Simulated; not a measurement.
Atomic iodine (I); electrons: [Kr] 4d10 5s2 5p5 (high spin). Method: non-relativistic Kohn-Sham, PBEsol, spin-polarised, spherical densities, point nucleus; computed with the in-house radial solver.

Wanted: the radial spin density.

The curve integrates to 1 unpaired electron, held by 5p (+1). Its largest value, 0.533 electrons/bohr, lies near r = 2.0 bohr. Regions of the opposite sign are negligible. At the nucleus the spin density is −0.214 bohr⁻³.

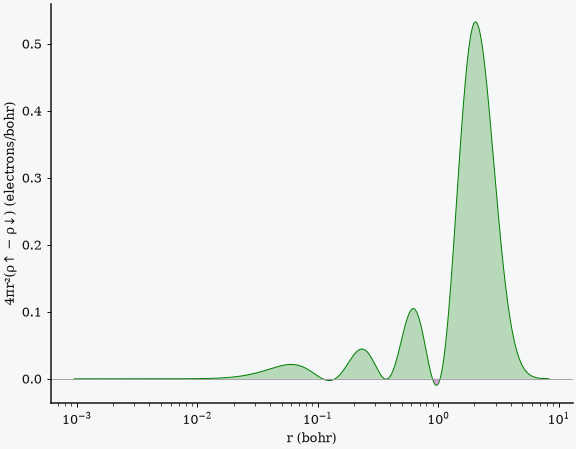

The run behind this took 0.21 s of wall time on one thread of Arm Neoverse V2. The host was shared with other jobs.
